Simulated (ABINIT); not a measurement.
# How the atoms of ZrSe₂ vibrate

ZrSe₂ (space group P3̄m1, No. 164), with a = 3.689 Å and c = 5.950 Å. The arrows show how the atoms move in two of the vibrations at the zone centre; half a period later all arrows turn round. Modes computed with LDA in ABINIT (a plane-wave cutoff of 490 eV and 9 × 9 × 6 k-points), at the computed lattice constants.

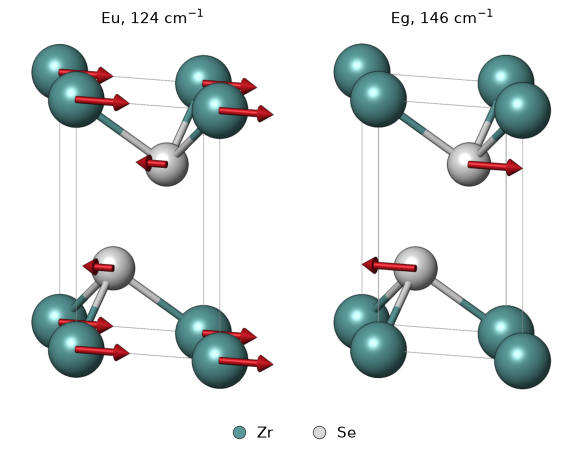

- The Eu mode at 124 cm⁻¹ is twofold, so the motion can also point elsewhere; in it Zr has 63 % of the kinetic energy.
- The Eg mode at 146 cm⁻¹ is twofold, so the motion can also point elsewhere; in it only Se atoms move.

Measured cost of this study's runs, whether or not they are used above (ABINIT, LDA, ZrSe2, 3 atoms, k-mesh 9×9×6, cutoff 18 Ha), on shared hosts:

| run | hardware | wall time |
| --- | --- | --- |
| single point | 4 MPI ranks of Intel Xeon at 2.70GHz | 34 s |
| zone-centre linear response | 4 MPI ranks of Intel Xeon at 2.70GHz | 4.4 min |
| zone-centre analysis | 1 thread of Intel Xeon at 2.70GHz | 0.7 s |

Each time is that of one step. Some steps read the files of earlier runs, which need not all be listed here.
